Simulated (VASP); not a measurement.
# Driving VASP from ASE on SnO2 (Cassiterite), part 3 of 3

Do ASE scripts that read SnO2 (Cassiterite) from different structure formats give one answer, and do several routes find one equilibrium volume? All runs use LDA. Left out of this account: 1 further run (self-consistent run: a reference on another mesh). The start is a cell from a database of measured crystal structures.

VASP 6.6.1; LDA; plane waves and PAW (Sn_d, O).

So far. Step 4 (Full relaxation (LDA, through ASE)): It ends with a largest force of 0.005 eV/Å and a pressure of -0.01 GPa. Step 5 (Equation of state by an ASE loop (LDA)): The fitted volume lies +0.31 % from the relaxed one.

**6. BFGS in ASE (LDA)**

Here ASE drives the relaxation and calls VASP for forces and stress at each step.

run.py

```python
import numpy as np
from ase.calculators.vasp import Vasp
from ase import Atoms
from ase.optimize import BFGS
from ase.filters import FrechetCellFilter

atoms = Atoms(['Sn', 'Sn', 'O', 'O', 'O', 'O'],
              cell=[[4.738, 0.0, 0.0], [0.0, 4.738, 0.0], [0.0, 0.0, 3.1865]],
              scaled_positions=[[0.0, 0.0, 0.0], [0.5, 0.5, 0.5], [0.3071, 0.3071, 0.0], [0.1929, 0.8071, 0.5], [0.6929, 0.6929, 0.0], [0.8071, 0.1929, 0.5]],
              pbc=True)

calc = Vasp(
    xc='lda',
    pp='LDA',
    prec='Accurate',
    encut=520,
    ediff=1e-06,
    nelm=100,
    ismear=-1,
    sigma=0.05,
    lreal=False,
    algo='Normal',
    nbands=32,
    lorbit=11,
    lwave=False,
    lcharg=False,
    kpar=4,
    isif=2,
    pp_version='64',
    setups={'Sn': '_d', 'O': ''},
    kpts=(5, 5, 8),
    gamma=True,
    txt='vasp.out',
)
atoms.calc = calc

BFGS(FrechetCellFilter(atoms)).run(fmax=0.02, steps=30)
print("cell (A, degrees):", np.round(atoms.cell.cellpar(), 4))
print("volume (A^3):", round(atoms.get_volume(), 4))
print("energy (eV):", round(atoms.get_potential_energy(), 6))
print("Fermi level (eV):", round(calc.get_fermi_level(), 4))
print("forces (eV/A):")
print(np.round(atoms.get_forces(), 4))
print("stress (GPa, Voigt, tension positive):", np.round(atoms.get_stress() * 160.21766, 3))
```

Potentials, in the order of the species: Sn_d and O (LDA family, release 64).

On the command line:

```sh
$ export ASE_VASP_COMMAND="mpirun -np 4 vasp_std"
$ python run.py
```

Output:

```text
Step     Time          Energy          fmax
BFGS:    0 --:--:--      -42.277906        0.180770
BFGS:    1 --:--:--      -42.279610        0.118894
BFGS:    2 --:--:--      -42.281049        0.036875
BFGS:    3 --:--:--      -42.281100        0.034544
BFGS:    4 --:--:--      -42.281467        0.020610
BFGS:    5 --:--:--      -42.281473        0.008849
cell (A, degrees): [ 4.7289  4.7289  3.1968 90.     90.     90.    ]
volume (A^3): 71.4888
energy (eV): -42.281472
Fermi level (eV): 6.4519
forces (eV/A):
[[ 0.      0.     -0.    ]
 [ 0.      0.     -0.    ]
 [ 0.0063  0.0063 -0.    ]
 [-0.0063  0.0063 -0.    ]
 [-0.0063 -0.0063  0.    ]
 [ 0.0063 -0.0063  0.    ]]
stress (GPa, Voigt, tension positive): [ 0.011  0.011  0.01  -0.    -0.    -0.   ]
```

Elapsed: 48 s, on 4 MPI ranks of Intel Xeon 6975P-C (Granite Rapids), shared host; peak memory 0.7 GiB; 2.9 min of CPU time.

The INCAR that ASE wrote:

```
ENCUT = 520.000000
SIGMA = 0.050000
EDIFF = 1.00e-06
ALGO = Normal
PREC = Accurate
ISIF = 2
ISMEAR = -1
KPAR = 4
LORBIT = 11
NBANDS = 32
NELM = 100
LCHARG = .FALSE.
LWAVE = .FALSE.
LREAL = .FALSE.
```

ASE turned this into the KPOINTS:

```
KPOINTS created by Atomic Simulation Environment
0
Gamma
5 5 8
0 0 0
```

VASP's own log, vasp.out (the last of its runs):

```text
[... set-up lines as in an earlier step ...]
 entering main loop
       N       E                     dE             d eps       ncg     rms          rms(c)
DAV:   1     0.623195167307E+03    0.62320E+03   -0.26305E+04  2152   0.256E+03
DAV:   2     0.462170871718E+02   -0.57698E+03   -0.55243E+03  2152   0.675E+02
DAV:   3    -0.439449387728E+02   -0.90162E+02   -0.88999E+02  2136   0.218E+02
DAV:   4    -0.483097345468E+02   -0.43648E+01   -0.43475E+01  2328   0.533E+01
DAV:   5    -0.484432755611E+02   -0.13354E+00   -0.13350E+00  2376   0.957E+00    0.158E+01
DAV:   6    -0.423401619279E+02    0.61031E+01   -0.22151E+01  3192   0.703E+01    0.613E+00
DAV:   7    -0.423741773326E+02   -0.34015E-01   -0.20718E+00  2192   0.841E+00    0.324E+00
DAV:   8    -0.422979684690E+02    0.76209E-01   -0.29266E-01  3000   0.516E+00    0.745E-01
DAV:   9    -0.422813214420E+02    0.16647E-01   -0.66877E-02  3104   0.380E+00    0.133E-01
DAV:  10    -0.422814704809E+02   -0.14904E-03   -0.46054E-03  2816   0.594E-01    0.478E-02
DAV:  11    -0.422814729021E+02   -0.24212E-05   -0.24087E-04  3088   0.213E-01    0.223E-02
DAV:  12    -0.422814764411E+02   -0.35390E-05   -0.24749E-05  2800   0.460E-02    0.152E-02
DAV:  13    -0.422814724381E+02    0.40030E-05   -0.14087E-05  2528   0.463E-02    0.166E-03
DAV:  14    -0.422814725580E+02   -0.11984E-06   -0.15519E-06  1760   0.946E-03
   1 F= -.42281473E+02 E0= -.42281472E+02  d E =-.165718E-06
```

From OUTCAR (step 6):

```text
   ENCUT  =  520.0 eV  38.22 Ry    6.18 a.u.   8.79  8.79  5.94*2*pi/ulx,y,z

   NELECT =      52.0000    total number of electrons

 E-fermi :   6.4519

 k-point     1 :       0.0000    0.0000    0.0000
  band No.  band energies     occupation
    ...
     22       4.5952      2.00000
     23       4.5952      2.00000
     24       5.0736      2.00000
     25       5.0736      2.00000
     26       5.8780      1.99998
     27       7.0144      0.00003
     28      11.7921      0.00000
     29      11.9227      0.00000
     30      11.9227      0.00000
     31      15.9666      0.00000
    ...

  Total       -0.0047938     -0.0047938     -0.0043416      0.0000000      0.0000000      0.0000000
  in kB       -0.1074363     -0.1074363     -0.0973010      0.0000000      0.0000000      0.0000000
  external PRESSURE =      -0.1040579 kB  Pullay stress =       0.0000000 kB

 POSITION                                       TOTAL-FORCE (eV/Angst)
 -----------------------------------------------------------------------------------
      0.00000      0.00000      0.00000         0.000000      0.000000     -0.000000
      2.36447      2.36447      1.59839         0.000000      0.000000     -0.000000
      1.44704      1.44704     -0.00000         0.006269      0.006269     -0.000000
      0.91743      3.81151      1.59839        -0.006269      0.006269     -0.000000
      3.28189      3.28189     -0.00000        -0.006269     -0.006269      0.000000
      3.81151      0.91743      1.59839         0.006269     -0.006269      0.000000
 -----------------------------------------------------------------------------------
    total drift:                                0.000000      0.000000      0.000000

  FREE ENERGIE OF THE ION-ELECTRON SYSTEM (eV)
  ---------------------------------------------------
  free  energy   TOTEN  =       -42.2814725580 eV

  energy  without entropy=      -42.2814723922  energy(sigma->0) =      -42.28147248

[... 5 parts as in an earlier step ...]

[... 11 further parts left out ...]
```

Numbers from this step:

```
optimizer steps   : 5
volume after bfgs : 11.91 Å³/atom
```

**7. A single point (LDA, through ASE), changed input**

A single point gives energy, forces and stress at these settings. Some settings are moved from the usual, to see what they do.

run.py: that of step 6 with these lines changed.

```diff
@@ -3,4 +3,3 @@
 from ase import Atoms
-from ase.optimize import BFGS
-from ase.filters import FrechetCellFilter
+from ase.dft.bandgap import bandgap
 
@@ -18,4 +17,4 @@
     nelm=100,
-    ismear=-1,
-    sigma=0.05,
+    ismear=1,
+    sigma=0.1,
     lreal=False,
@@ -36,5 +35,2 @@
 
-BFGS(FrechetCellFilter(atoms)).run(fmax=0.02, steps=30)
-print("cell (A, degrees):", np.round(atoms.cell.cellpar(), 4))
-print("volume (A^3):", round(atoms.get_volume(), 4))
 print("energy (eV):", round(atoms.get_potential_energy(), 6))
@@ -44 +40,3 @@
 print("stress (GPa, Voigt, tension positive):", np.round(atoms.get_stress() * 160.21766, 3))
+gap, p1, p2 = bandgap(calc, direct=False)
+print("gap on the mesh (eV):", round(gap, 4))
```

Output:

```text
energy (eV): -42.27789
Fermi level (eV): 5.9453
forces (eV/A):
[[ 0.      0.      0.    ]
 [ 0.      0.      0.    ]
 [-0.1278 -0.1278 -0.    ]
 [ 0.1278 -0.1278 -0.    ]
 [ 0.1278  0.1278  0.    ]
 [-0.1278  0.1278  0.    ]]
stress (GPa, Voigt, tension positive): [ 0.196  0.196 -1.351 -0.    -0.     0.   ]
gap on the mesh (eV): 1.1689
```

It took 9 s on 4 MPI ranks; peak memory 0.68 GiB.

The INCAR that ASE wrote:

```
ENCUT = 520.000000
SIGMA = 0.100000
EDIFF = 1.00e-06
ALGO = Normal
PREC = Accurate
ISIF = 2
ISMEAR = 1
KPAR = 4
LORBIT = 11
NBANDS = 32
NELM = 100
LCHARG = .FALSE.
LWAVE = .FALSE.
LREAL = .FALSE.
```

ASE turned this into the KPOINTS:

```
KPOINTS created by Atomic Simulation Environment
0
Gamma
5 5 8
0 0 0
```

vasp.out:

```text
[... set-up lines as in an earlier step ...]
 entering main loop
       N       E                     dE             d eps       ncg     rms          rms(c)
DAV:   1     0.627439550929E+03    0.62744E+03   -0.26315E+04  2168   0.255E+03
DAV:   2     0.485640821034E+02   -0.57888E+03   -0.55765E+03  2144   0.676E+02
DAV:   3    -0.438045386365E+02   -0.92369E+02   -0.90962E+02  2208   0.220E+02
DAV:   4    -0.483020061689E+02   -0.44975E+01   -0.44832E+01  2272   0.546E+01
DAV:   5    -0.484418798359E+02   -0.13987E+00   -0.13984E+00  2376   0.975E+00    0.158E+01
DAV:   6    -0.423354776035E+02    0.61064E+01   -0.22110E+01  3152   0.703E+01    0.615E+00
DAV:   7    -0.423704424390E+02   -0.34965E-01   -0.20783E+00  2216   0.844E+00    0.324E+00
DAV:   8    -0.422942055797E+02    0.76237E-01   -0.28818E-01  2992   0.514E+00    0.741E-01
DAV:   9    -0.422777202319E+02    0.16485E-01   -0.65239E-02  3056   0.378E+00    0.132E-01
DAV:  10    -0.422778681270E+02   -0.14790E-03   -0.45239E-03  2776   0.582E-01    0.479E-02
DAV:  11    -0.422778751884E+02   -0.70615E-05   -0.21528E-04  3056   0.199E-01    0.218E-02
DAV:  12    -0.422778788790E+02   -0.36906E-05   -0.23035E-05  2688   0.436E-02    0.151E-02
DAV:  13    -0.422778750047E+02    0.38743E-05   -0.13669E-05  2552   0.456E-02    0.173E-03
DAV:  14    -0.422778751098E+02   -0.10518E-06   -0.14183E-06  1672   0.913E-03
   1 F= -.42277875E+02 E0= -.42277890E+02  d E =0.461668E-04
```

OUTCAR, selected parts (step 7):

```text
   NELECT =      52.0000    total number of electrons

 E-fermi :   5.9453

 k-point     1 :       0.0000    0.0000    0.0000
  band No.  band energies     occupation
    ...
     22       4.6013      2.00000
     23       4.6013      2.00000
     24       5.0593      2.00000
     25       5.0593      2.00000
     26       5.8655      1.97903
     27       7.0344     -0.00000
     28      11.7855      0.00000
     29      11.9591      0.00000
     30      11.9591      0.00000
     31      15.9751      0.00000
    ...

  Total       -0.0876690     -0.0876690      0.6033275     -0.0000000      0.0000000      0.0000000
  in kB       -1.9635990     -1.9635990     13.5132444     -0.0000000      0.0000000      0.0000000
  external PRESSURE =       3.1953488 kB  Pullay stress =       0.0000000 kB

 POSITION                                       TOTAL-FORCE (eV/Angst)
 -----------------------------------------------------------------------------------
      0.00000      0.00000      0.00000         0.000000      0.000000      0.000000
      2.36900      2.36900      1.59325         0.000000      0.000000      0.000000
      1.45504      1.45504      0.00000        -0.127825     -0.127825     -0.000000
      0.91396      3.82404      1.59325         0.127825     -0.127825     -0.000000
      3.28296      3.28296      0.00000         0.127825      0.127825      0.000000
      3.82404      0.91396      1.59325        -0.127825      0.127825      0.000000
 -----------------------------------------------------------------------------------
    total drift:                               -0.000000      0.000000      0.000000

  FREE ENERGIE OF THE ION-ELECTRON SYSTEM (eV)
  ---------------------------------------------------
  free  energy   TOTEN  =       -42.2778751098 eV

  energy  without entropy=      -42.2779212767  energy(sigma->0) =      -42.27789050

[... 14 parts as in an earlier step ...]

[... 3 further parts left out ...]
```

Methfessel-Paxton smearing is not meant for a cell with a gap.

This step gave:

```yaml
fermi_energy: 5.945 eV
pressure: 0.3195 GPa
gap_on_the_k_mesh: 1.169 eV
least_direct_gap_on_the_k_mesh: 1.169 eV
```

Force by atom:

| atom | x (eV/Å) | y (eV/Å) | z (eV/Å) | size |
| --- | --- | --- | --- | --- |
| Sn1 | 0.000 | 0.000 | 0.000 | 0.000 |
| Sn2 | 0.000 | 0.000 | 0.000 | 0.000 |
| O3 | -0.128 | -0.128 | 0.000 | 0.181 |
| O4 | 0.128 | -0.128 | 0.000 | 0.181 |
| O5 | 0.128 | 0.128 | 0.000 | 0.181 |
| O6 | -0.128 | 0.128 | 0.000 | 0.181 |

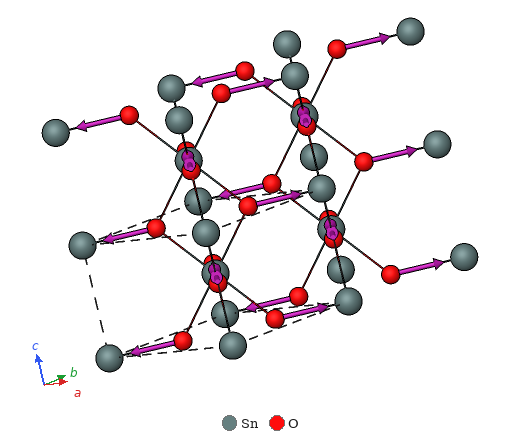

Force as arrows, the longest 0.181 eV/Å. 1×2×2 cells are drawn. Some periodic images of atoms are drawn too.

Against the sound run “Total energy, forces and stress (LDA, through ASE)”, the energy at zero smearing moves by +0.0 meV an atom, the pressure by -0.00 GPa and the gap by +0.00 eV.

**8. Side by side**

```
                                                run  atoms   mesh  energy (eV/atom)  pressure (GPa)
      ASE, structure read from an extended xyz file      6  5×5×8          -7.04632           0.320
ASE, structure read from a CIF with its space group      6  6×6×8          -7.04634           0.325
```

**9. Summary of results**

```json
{
  "energy, ASE, structure read from an extended xyz file": "-7.04632 eV/atom",
  "energy, ASE, structure read from a CIF with its space group": "-7.04634 eV/atom",
  "volume from VASP's own relaxation": "11.92 Å³/atom",
  "volume from the fit of the ASE volume loop": "11.95 Å³/atom",
  "volume from BFGS in ASE": "11.91 Å³/atom"
}
```

In words: With the structure read from a CIF with its space group, ASE's run reproduces the energy of the first script. The routes to the equilibrium volume agree within 0.32 %. VASP's relaxation keeps the plane waves of its start, while ASE starts VASP afresh at each cell, and a loop at fixed shape can't relax anything but the volume.

[Lines on the potential files, build, host, timing and source positions are cut from VASP's logs without a mark.]

[Logs are printed without paths, hosts, clocks, repeated set-up lines and the standing remarks that a program may print on its own settings, such as how far it seeks lower states.]

[Hosts, paths, dates, database ids (printed as entryN), source tags and the programs' standing remarks are cut or masked in the printed files.]

[A measured line is paired with the nearest computed mode of its activity, which favours agreement.]

[In band tables of VASP the shares of atoms and orbitals are scaled to a sum of 1 inside the atoms' spheres.]
